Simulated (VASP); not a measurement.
# InSe: what each functional gives, and what it costs, part 2 of 6

Aim: the band gap of InSe at many levels of theory on one cell, with the cost of each. LASPH is on for some levels and off for others; the table marks which. The start is a cell from a database of measured crystal structures.

VASP 6.6.1, plane waves and PAW; the level of theory is named at each step.

Still holding for the runs below: Spin-orbit coupling is off here; with elements this heavy it splits and shifts levels by tenths of an eV or more.

So far, least gap on mesh and path (eV): step 2 (bands, level LDA, k 4×4×4) 0.221.

The database entry behind the starting cell differs from later determinations by our own check (c about 1.5 % long), so it need not match the best structure at ambient conditions.

### 3. Bands with PBEsol, k 4×4×4

This step: PBEsol; plane waves and PAW (In_d, Se) (VASP 6.6.1).

PBEsol restores the gradient expansion of exchange and is tuned for the cells of solids.

INCAR reads:

```
SYSTEM = InSe
PREC = Accurate
ENCUT = 400
EDIFF = 1E-06
NELM = 100
ISMEAR = 0
SIGMA = 0.02
LREAL = .FALSE.
ALGO = Normal
GGA = PS
NBANDS = 33
LORBIT = 11
LWAVE = .FALSE.
LCHARG = .FALSE.
KPAR = 8
```

POSCAR reads:

```
InSe
1.0
    2.0000000000      1.1547005384      8.4400000000
   -2.0000000000      1.1547005384      8.4400000000
    0.0000000000     -2.3094010768      8.4400000000
In Se
2 2
Direct
    0.0000000000      0.0000000000      0.0000000000
    0.1114000000      0.1114000000      0.1114000000
    0.6165000000      0.6165000000      0.6165000000
    0.8281000000      0.8281000000      0.8281000000
```

KPOINTS reads:

```
Automatic mesh
0
Gamma
4 4 4
0 0 0
```

KPOINTS_OPT reads:

```
Line mode
16
Line-mode
Reciprocal
  0.00000000   0.00000000   0.00000000 GAMMA
  0.50000000   0.00000000   0.00000000 L

  0.50000000   0.00000000   0.00000000 L
  0.50000000   0.17914517  -0.17914517 B1

  0.82085483   0.50000000   0.17914517 B
  0.50000000   0.50000000   0.50000000 Z

  0.50000000   0.50000000   0.50000000 Z
  0.00000000   0.00000000   0.00000000 GAMMA

  0.00000000   0.00000000   0.00000000 GAMMA
  0.33957259   0.00000000  -0.33957259 X

  0.66042741   0.33957259   0.00000000 Q
  0.50000000   0.50000000   0.00000000 F

  0.50000000   0.50000000   0.00000000 F
  0.66042741   0.66042741   0.17914517 P1

  0.66042741   0.66042741   0.17914517 P1
  0.50000000   0.50000000   0.50000000 Z

  0.50000000   0.00000000   0.00000000 L
  0.82085483   0.33957259   0.33957259 P
```

The projector-augmented-wave data sets are In_d and Se (PBE family, release 64).

On the command line:

```console
> mpirun -np 8 vasp_std
```

Output:

```text
[banner, memory and clock lines left out]
running    8 mpi-ranks, on    1 nodes
 distrk:  each k-point on    1 cores,    8 groups
 distr:  one band on    1 cores,    1 groups

 POSCAR found type information on POSCAR InSe
 POSCAR found :  2 types and       4 ions
 [... a notice as in an earlier step ...]

 [... a notice as in an earlier step ...]

 LDA part: xc-table for (Slater+PW92), standard interpolation
 POSCAR, INCAR and KPOINTS ok, starting setup
 FFT: planning ... GRIDC
 FFT: planning ... GRID_SOFT
 FFT: planning ... GRID
 WAVECAR not read
 entering main loop
       N       E                     dE             d eps       ncg     rms          rms(c)
DAV:   1     0.317715550434E+03    0.31772E+03   -0.14213E+04   866   0.106E+03
DAV:   2     0.214253799692E+02   -0.29629E+03   -0.28120E+03   882   0.307E+02
DAV:   3    -0.143696529721E+02   -0.35795E+02   -0.35222E+02  1044   0.117E+02
DAV:   4    -0.159197830006E+02   -0.15501E+01   -0.15464E+01  1036   0.256E+01
DAV:   5    -0.159929971431E+02   -0.73214E-01   -0.73202E-01  1316   0.515E+00    0.653E+00
DAV:   6    -0.155444762362E+02    0.44852E+00   -0.65680E-01  1250   0.129E+01    0.396E+00
DAV:   7    -0.155106239068E+02    0.33852E-01   -0.28518E-01  1220   0.356E+00    0.112E+00
DAV:   8    -0.155074689205E+02    0.31550E-02   -0.27525E-02  1306   0.155E+00    0.540E-01
DAV:   9    -0.155076577819E+02   -0.18886E-03   -0.41322E-03  1074   0.415E-01    0.135E-01
DAV:  10    -0.155077066564E+02   -0.48875E-04   -0.26079E-04  1099   0.102E-01    0.645E-02
DAV:  11    -0.155077680862E+02   -0.61430E-04   -0.85666E-05  1080   0.712E-02    0.203E-02
DAV:  12    -0.155077660356E+02    0.20506E-05   -0.10307E-05  1292   0.288E-02    0.132E-02
DAV:  13    -0.155077687853E+02   -0.27497E-05   -0.41445E-06   831   0.857E-03    0.467E-03
DAV:  14    -0.155077691132E+02   -0.32789E-06   -0.89619E-07   779   0.116E-02
   1 F= -.15507769E+02 E0= -.15507769E+02  d E =-.493003E-31
 Start KPOINTS_OPT (optional k-point list driver)
k-point batch [1-13\144]
       N       E                     dE             ncg
DAV:   1     0.141622925591E+04   -0.35961E+04      866
DAV:   2    -0.247268744410E+04   -0.38889E+04      890
DAV:   3    -0.296032851095E+04   -0.48764E+03     1074
DAV:   4    -0.298169594272E+04   -0.21367E+02     1020
DAV:   5    -0.298265313822E+04   -0.95720E+00     1316
DAV:   6    -0.298266669024E+04   -0.13552E-01     1060
DAV:   7    -0.298266749961E+04   -0.80937E-03     1332
DAV:   8    -0.298266751236E+04   -0.12752E-04     1044
DAV:   9    -0.298266751272E+04   -0.35588E-06      732
[...]
k-point batch [144-144\144]
       N       E                     dE             ncg
DAV:   1     0.122860785827E+05   -0.91490E+03       66
DAV:   2     0.120002955246E+05   -0.28578E+03       74
DAV:   3     0.119642896619E+05   -0.36006E+02       83
DAV:   4     0.119626814440E+05   -0.16082E+01       76
DAV:   5     0.119626011087E+05   -0.80335E-01      116
DAV:   6     0.119626005444E+05   -0.56423E-03       76
DAV:   7     0.119626005114E+05   -0.33039E-04      108
DAV:   8     0.119626005107E+05   -0.67723E-06       60
```

Elapsed: 2.2 min, on 8 MPI ranks of Intel Xeon 6975P-C (Granite Rapids), shared host; peak memory 3.7 GiB.

OUTCAR, selected parts (step 3):

```text
The static configuration has the point symmetry C_3v.

 Found     13 irreducible k-points:

   NELECT =      38.0000    total number of electrons

 E-fermi :   4.1489

 k-point     1 :       0.0000    0.0000    0.0000
  band No.  band energies     occupation
    ...
     15       2.4337      2.00000
     16       2.6863      2.00000
     17       2.6863      2.00000
     18       2.7789      2.00000
     19       2.7789      2.00000
     20       5.6050      0.00000
     21       5.9699      0.00000
     22       8.3285      0.00000
     23       8.3285      0.00000
     24       9.0867      0.00000
    ...

 k-point     2 :       0.2500   -0.0000    0.0000
  band No.  band energies     occupation
    ...
     15       0.4663      2.00000
     16       1.9314      2.00000
     17       2.0868      2.00000
     18       2.2239      2.00000
     19       2.9705      2.00000
     20       5.9244      0.00000
     21       6.1207      0.00000
     22       7.9336      0.00000
     23       8.1467      0.00000
     24       8.7087      0.00000
    ...

  Total        0.6763893      0.6763893     -0.4034502     -0.0000000     -0.0000000      0.0000000
  in kB        9.2664684      9.2664684     -5.5272289     -0.0000000     -0.0000000      0.0000000
  external PRESSURE =       4.3352360 kB  Pullay stress =       0.0000000 kB

 POSITION                                       TOTAL-FORCE (eV/Angst)
 -----------------------------------------------------------------------------------
      0.00000      0.00000      0.00000         0.000000     -0.000000      0.289579
      0.00000      0.00000      2.82065         0.000000      0.000000     -0.306479
      0.00000      0.00000     15.60978         0.000000      0.000000     -0.097789
      0.00000      0.00000     20.96749         0.000000      0.000000      0.114689
 -----------------------------------------------------------------------------------
    total drift:                               -0.000000     -0.000000     -0.000450

  FREE ENERGIE OF THE ION-ELECTRON SYSTEM (eV)
  ---------------------------------------------------
  free  energy   TOTEN  =       -15.5077691132 eV

  energy  without entropy=      -15.5077691132  energy(sigma->0) =      -15.50776911

 total charge
# of ion       s       p       d       tot
------------------------------------------
    1        0.855   0.673   9.886  11.415
    2        0.855   0.675   9.886  11.417
    3        1.473   2.335   0.023   3.831
    4        1.473   2.336   0.024   3.832
--------------------------------------------------
tot          4.656   6.019  19.819  30.495

[... 8 parts as in an earlier step ...]

[... 5 further parts left out ...]
```

The PAW data sets were made with PBE, which is usual practice but a small mismatch for other functionals.

This step gave:

```yaml
scf_cycles: 14
free_energy_toten: -15.51 eV
fermi_energy: 4.149 eV
pressure: 0.4335 GPa
least_gap_on_mesh_and_path: 0.3226 eV
least_direct_gap_on_mesh_and_path: 0.3226 eV
```

Electronic bands along the path, in eV, zero at the valence-band top; v1 is the highest filled band, c1 the lowest empty one:

| point | v4 | v3 | v2 | v1 | c1 | c2 | c3 | c4 |
| --- | --- | --- | --- | --- | --- | --- | --- | --- |
| Γ | -1.30 | -1.30 | -1.21 | -1.21 | 1.62 | 1.98 | 4.34 | 4.34 |
| L | -2.41 | -2.35 | -2.25 | -1.69 | 1.12 | 1.89 | 3.54 | 3.89 |
| B1 | -3.71 | -2.55 | -2.26 | -1.76 | 1.66 | 2.39 | 3.30 | 4.32 |
| jump to B | -3.71 | -2.55 | -2.26 | -1.76 | 1.66 | 2.39 | 3.30 | 4.32 |
| Z | -1.37 | -1.13 | -1.13 | 0.00 | 0.32 | 2.04 | 4.25 | 4.25 |
| Γ | -1.30 | -1.30 | -1.21 | -1.21 | 1.62 | 1.98 | 4.34 | 4.34 |
| X | -3.73 | -2.59 | -2.24 | -1.74 | 1.71 | 2.30 | 3.34 | 4.29 |
| jump to Q | -3.73 | -2.59 | -2.24 | -1.74 | 1.71 | 2.30 | 3.34 | 4.29 |
| F | -2.68 | -2.52 | -2.06 | -1.53 | 1.10 | 1.90 | 3.19 | 3.51 |
| P1 | -2.60 | -2.49 | -2.09 | -1.66 | 1.32 | 1.73 | 3.26 | 3.68 |
| Z | -1.37 | -1.13 | -1.13 | 0.00 | 0.32 | 2.04 | 4.25 | 4.25 |
| jump to L | -2.41 | -2.35 | -2.25 | -1.69 | 1.12 | 1.89 | 3.54 | 3.89 |
| P | -2.60 | -2.49 | -2.09 | -1.66 | 1.32 | 1.73 | 3.26 | 3.68 |

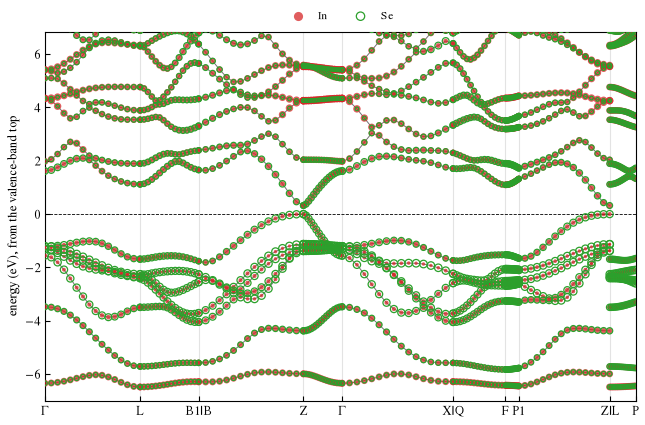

Electronic bands along the path; dots are coloured as in the legend, and their area grows with the weight.

Force by atom:

| atom | x (eV/Å) | y (eV/Å) | z (eV/Å) | size |
| --- | --- | --- | --- | --- |
| In1 | 0.000 | 0.000 | 0.290 | 0.290 |
| In2 | 0.000 | 0.000 | -0.306 | 0.306 |
| Se3 | 0.000 | 0.000 | -0.098 | 0.098 |
| Se4 | 0.000 | 0.000 | 0.115 | 0.115 |

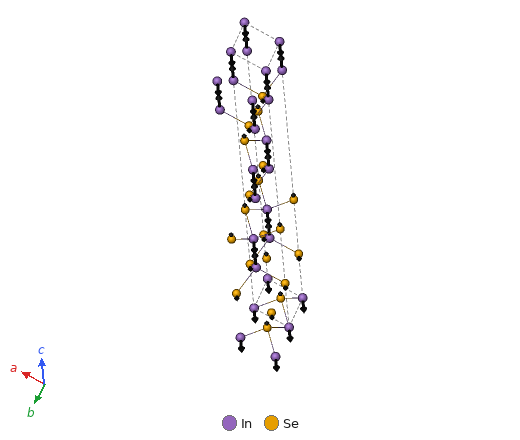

Force as arrows, the longest 0.306 eV/Å. Bonds to atoms that aren't drawn are left out. 1×2×1 conventional cells are drawn. Some periodic images of atoms are drawn too.

The gap is 0.32 eV, direct at Z. Against LDA that is +0.10 eV; the cost is about the same.

### 4. Bands with r2SCAN, k 4×4×4

This step: r2SCAN; plane waves and PAW (In_d, Se) (VASP 6.6.1).

r2SCAN adds the kinetic-energy density, costs more than a GGA and is run with LASPH.

INCAR: that of step 3 with these lines changed.

```diff
@@ -9,3 +9,4 @@
 ALGO = Normal
-GGA = PS
+METAGGA = R2SCAN
+LASPH = .TRUE.
 NBANDS = 33
```

POSCAR is that of step 3.

KPOINTS is that of step 3.

KPOINTS_OPT is that of step 3.

On the command line:

```console
> mpirun -np 8 vasp_std
```

Output:

```text
[banner, memory and clock lines left out]
running    8 mpi-ranks, on    1 nodes
[...]
[... a notice as in an earlier step ...]

 [... a notice as in an earlier step ...]

 LDA part: xc-table for (None), standard interpolation
 POSCAR, INCAR and KPOINTS ok, starting setup
[...]
entering main loop
       N       E                     dE             d eps       ncg     rms          rms(c)
DAV:   1     0.259506067784E+03    0.25951E+03   -0.14525E+04   866   0.108E+03
DAV:   2    -0.451077199696E+02   -0.30461E+03   -0.28892E+03   898   0.314E+02
DAV:   3    -0.820441930751E+02   -0.36936E+02   -0.36350E+02  1038   0.120E+02
DAV:   4    -0.836480355961E+02   -0.16038E+01   -0.16000E+01  1052   0.265E+01
[...]
DAV:  11    -0.763871231591E+02   -0.57857E-04   -0.14738E-04  1070   0.707E-02    0.558E-02
DAV:  12    -0.763871170979E+02    0.60612E-05   -0.28521E-05  1027   0.314E-02    0.123E-02
DAV:  13    -0.763871169831E+02    0.11483E-06   -0.26367E-06   977   0.859E-03
   1 F= -.76387117E+02 E0= -.76387117E+02  d E =-.981597E-19
 Start KPOINTS_OPT (optional k-point list driver)
k-point batch [1-13\144]
       N       E                     dE             ncg
DAV:   1     0.134114092104E+04   -0.36712E+04      866
DAV:   2    -0.267138515123E+04   -0.40125E+04      882
DAV:   3    -0.318420876130E+04   -0.51282E+03     1050
DAV:   4    -0.320644250722E+04   -0.22234E+02     1028
DAV:   5    -0.320759989720E+04   -0.11574E+01     1452
DAV:   6    -0.320761120407E+04   -0.11307E-01     1051
DAV:   7    -0.320761183921E+04   -0.63513E-03     1428
DAV:   8    -0.320761185251E+04   -0.13302E-04     1020
DAV:   9    -0.320761185285E+04   -0.33859E-06      692
[...]
k-point batch [144-144\144]
       N       E                     dE             ncg
DAV:   1     0.122807727867E+05   -0.92020E+03       66
DAV:   2     0.119848685618E+05   -0.29590E+03       74
DAV:   3     0.119469729310E+05   -0.37896E+02       83
DAV:   4     0.119452708347E+05   -0.17021E+01       76
DAV:   5     0.119451688275E+05   -0.10201E+00      124
DAV:   6     0.119451681749E+05   -0.65264E-03       76
DAV:   7     0.119451681286E+05   -0.46229E-04      108
DAV:   8     0.119451681283E+05   -0.28297E-06       76
```

Elapsed: 7 min, on 8 MPI ranks; peak memory 4.1 GiB.

Parts of OUTCAR (step 4):

```text
  Total        1.3051712      1.3051712      0.2116889     -0.0000000      0.0000000      0.0000000
  in kB       17.8807203     17.8807203      2.9001182     -0.0000000      0.0000000      0.0000000
  external PRESSURE =      12.8871863 kB  Pullay stress =       0.0000000 kB

 POSITION                                       TOTAL-FORCE (eV/Angst)
 -----------------------------------------------------------------------------------
      0.00000      0.00000      0.00000         0.000000      0.000000      0.223847
      0.00000      0.00000      2.82065         0.000000     -0.000000     -0.239831
      0.00000      0.00000     15.60978         0.000000      0.000000     -0.037253
      0.00000      0.00000     20.96749         0.000000      0.000000      0.053238
 -----------------------------------------------------------------------------------
    total drift:                               -0.000000     -0.000000     -0.000530

  FREE ENERGIE OF THE ION-ELECTRON SYSTEM (eV)
  ---------------------------------------------------
  free  energy   TOTEN  =       -76.3871169831 eV

  energy  without entropy=      -76.3871169831  energy(sigma->0) =      -76.38711698

[... 2 parts as in an earlier step ...]

[... 1 further part left out ...]
[key lines of the parts left out:]
E-fermi :   4.0045
```

The electronic bands at the labelled points (eV, zero at the valence-band top; v1 is the highest filled band, c1 the lowest empty one):

| point | v4 | v3 | v2 | v1 | c1 | c2 | c3 | c4 |
| --- | --- | --- | --- | --- | --- | --- | --- | --- |
| Γ | -1.37 | -1.37 | -1.28 | -1.28 | 2.05 | 2.57 | 4.73 | 4.73 |
| L | -2.44 | -2.43 | -2.33 | -1.72 | 1.48 | 2.29 | 4.00 | 4.35 |
| B1 | -3.78 | -2.60 | -2.32 | -1.81 | 1.95 | 2.78 | 3.70 | 4.78 |
| jump to B | -3.78 | -2.60 | -2.32 | -1.81 | 1.95 | 2.78 | 3.70 | 4.78 |
| Z | -1.44 | -1.20 | -1.20 | 0.00 | 0.86 | 2.62 | 4.65 | 4.65 |
| Γ | -1.37 | -1.37 | -1.28 | -1.28 | 2.05 | 2.57 | 4.73 | 4.73 |
| X | -3.80 | -2.64 | -2.29 | -1.79 | 1.99 | 2.69 | 3.73 | 4.74 |
| jump to Q | -3.80 | -2.64 | -2.29 | -1.79 | 1.99 | 2.69 | 3.73 | 4.74 |
| F | -2.73 | -2.60 | -2.14 | -1.55 | 1.50 | 2.25 | 3.66 | 3.97 |
| P1 | -2.65 | -2.57 | -2.17 | -1.68 | 1.72 | 2.08 | 3.73 | 4.14 |
| Z | -1.44 | -1.20 | -1.20 | 0.00 | 0.86 | 2.62 | 4.65 | 4.65 |
| jump to L | -2.44 | -2.43 | -2.33 | -1.72 | 1.48 | 2.29 | 4.00 | 4.35 |
| P | -2.65 | -2.57 | -2.17 | -1.68 | 1.72 | 2.08 | 3.73 | 4.14 |

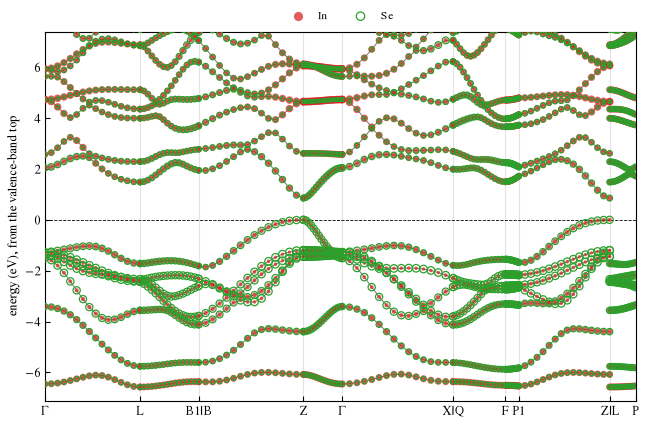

Electronic bands along the path; dots are coloured as in the legend, and their area grows with the weight.

The gap is 0.86 eV, direct at Z. Against LDA that is +0.63 eV; this run took 3.4 times the core time.

### 5. Bands with TB-mBJ, k 4×4×4

This step: TB-mBJ; plane waves and PAW (In_d, Se) (VASP 6.6.1).

TB-mBJ is a local potential fitted to gaps: it costs far less than a hybrid but gives no energy.

INCAR: that of step 4 with these lines changed.

```diff
@@ -4,3 +4,3 @@
 EDIFF = 1E-06
-NELM = 100
+NELM = 150
 ISMEAR = 0
@@ -9,3 +9,3 @@
 ALGO = Normal
-METAGGA = R2SCAN
+METAGGA = MBJ
 LASPH = .TRUE.
```

POSCAR is that of step 4.

KPOINTS is that of step 4.

KPOINTS_OPT is that of step 4.

On the command line:

```console
> mpirun -np 8 vasp_std
```

Output:

```text
[... set-up lines as in an earlier step ...]
 entering main loop
       N       E                     dE             d eps       ncg     rms          rms(c)
DAV:   1     0.113681101182E+04    0.11368E+04   -0.14004E+04   866   0.104E+03
DAV:   2     0.842832894501E+03   -0.29398E+03   -0.27868E+03   898   0.301E+02
DAV:   3     0.808693591121E+03   -0.34139E+02   -0.33592E+02  1032   0.114E+02
DAV:   4     0.807205128228E+03   -0.14885E+01   -0.14848E+01  1044   0.249E+01
[...]
DAV:  61     0.811527348855E+03    0.18656E-04   -0.34852E-10   429   0.897E-05    0.434E-04
DAV:  62     0.811527344119E+03   -0.47360E-05   -0.22489E-10   429   0.809E-05    0.510E-04
DAV:  63     0.811527344083E+03   -0.35590E-07   -0.15522E-10   429   0.582E-05
   1 F= 0.81152734E+03 E0= 0.81152734E+03  d E =-.124226E-23
 Start KPOINTS_OPT (optional k-point list driver)
k-point batch [1-13\144]
       N       E                     dE             ncg
DAV:   1     0.148435561770E+04   -0.35280E+04      866
DAV:   2    -0.240233187410E+04   -0.38867E+04      882
DAV:   3    -0.290842897008E+04   -0.50610E+03     1048
DAV:   4    -0.293054790442E+04   -0.22119E+02     1012
DAV:   5    -0.293230653305E+04   -0.17586E+01     1676
DAV:   6    -0.293231497664E+04   -0.84436E-02     1178
DAV:   7    -0.293231528310E+04   -0.30646E-03     1564
DAV:   8    -0.293231529439E+04   -0.11290E-04     1203
DAV:   9    -0.293231529468E+04   -0.29436E-06      812
[...]
k-point batch [144-144\144]
       N       E                     dE             ncg
DAV:   1     0.122922409396E+05   -0.90873E+03       66
DAV:   2     0.120065652754E+05   -0.28568E+03       66
DAV:   3     0.119687611838E+05   -0.37804E+02       83
DAV:   4     0.119670920412E+05   -0.16691E+01       76
DAV:   5     0.119670103166E+05   -0.81725E-01      124
DAV:   6     0.119670092596E+05   -0.10570E-02       84
DAV:   7     0.119670091806E+05   -0.79000E-04      108
DAV:   8     0.119670091784E+05   -0.22103E-05      108
DAV:   9     0.119670091783E+05   -0.42292E-07       68
```

It took 5.3 min on 8 MPI ranks; peak memory 4 GiB; 42 min of CPU time.

Parts of OUTCAR (step 5):

```text
  Total     -138.2965614   -138.2965615   -140.2895015      0.0000000     -0.0000000      0.0000000
  in kB    -1894.6496044  -1894.6496045  -1921.9526911      0.0000000     -0.0000000      0.0000000
  external PRESSURE =   -1903.7506334 kB  Pullay stress =       0.0000000 kB

 POSITION                                       TOTAL-FORCE (eV/Angst)
 -----------------------------------------------------------------------------------
      0.00000      0.00000      0.00000         0.000000     -0.000000      1.879538
      0.00000      0.00000      2.82065         0.000000      0.000000     -1.838973
      0.00000      0.00000     15.60978         0.000000      0.000000     -0.043104
      0.00000      0.00000     20.96749         0.000000      0.000000      0.002539
 -----------------------------------------------------------------------------------
    total drift:                                0.000000     -0.000000      0.014543

  FREE ENERGIE OF THE ION-ELECTRON SYSTEM (eV)
  ---------------------------------------------------
  free  energy   TOTEN  =       811.5273440829 eV

  energy  without entropy=      811.5273440829  energy(sigma->0) =      811.52734408

[... 2 parts as in an earlier step ...]

[... 1 further part left out ...]
[key lines of the parts left out:]
E-fermi :   4.4397
```

This functional is a potential without an energy, so its energies, forces and stress mean nothing and are not read.

Electronic bands along the path, in eV, zero at the valence-band top; v1 is the highest filled band, c1 the lowest empty one:

| point | v4 | v3 | v2 | v1 | c1 | c2 | c3 | c4 |
| --- | --- | --- | --- | --- | --- | --- | --- | --- |
| Γ | -1.39 | -1.31 | -1.31 | -1.26 | 2.32 | 3.02 | 4.83 | 4.83 |
| L | -2.33 | -2.25 | -2.25 | -1.51 | 1.81 | 2.56 | 4.27 | 4.53 |
| B1 | -3.52 | -2.44 | -2.17 | -1.58 | 2.23 | 3.01 | 3.82 | 4.96 |
| jump to B | -3.52 | -2.44 | -2.17 | -1.58 | 2.23 | 3.01 | 3.82 | 4.96 |
| Z | -1.45 | -1.24 | -1.24 | 0.00 | 1.37 | 3.02 | 4.76 | 4.76 |
| Γ | -1.39 | -1.31 | -1.31 | -1.26 | 2.32 | 3.02 | 4.83 | 4.83 |
| X | -3.54 | -2.47 | -2.15 | -1.56 | 2.26 | 2.95 | 3.83 | 4.94 |
| jump to Q | -3.54 | -2.47 | -2.15 | -1.56 | 2.26 | 2.95 | 3.83 | 4.94 |
| F | -2.54 | -2.48 | -2.08 | -1.36 | 1.89 | 2.47 | 3.97 | 4.20 |
| P1 | -2.47 | -2.45 | -2.11 | -1.45 | 2.06 | 2.34 | 4.03 | 4.35 |
| Z | -1.45 | -1.24 | -1.24 | 0.00 | 1.37 | 3.02 | 4.76 | 4.76 |
| jump to L | -2.33 | -2.25 | -2.25 | -1.51 | 1.81 | 2.56 | 4.27 | 4.53 |
| P | -2.47 | -2.45 | -2.11 | -1.45 | 2.06 | 2.34 | 4.03 | 4.35 |

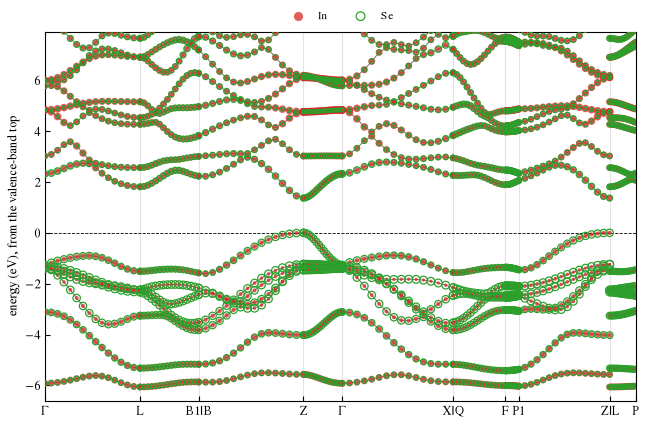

Electronic bands along the path; dots are coloured as in the legend, and their area grows with the weight.

The gap is 1.37 eV, direct at Z. Against LDA that is +1.15 eV; this run took 2.5 times the core time.

(Continued in part 3 of 6.)

[Lines on the potential files, build, host, timing and source positions are cut from VASP's logs without a mark.]

[Logs are printed without paths, hosts, clocks, repeated set-up lines and the standing remarks that a program may print on its own settings, such as how far it seeks lower states.]

[Hosts, paths, dates, database ids (printed as entryN), source tags and the programs' standing remarks are cut or masked in the printed files.]

[A measured line is paired with the nearest computed mode of its activity, which favours agreement.]

[In band tables of VASP the shares of atoms and orbitals are scaled to a sum of 1 inside the atoms' spheres.]
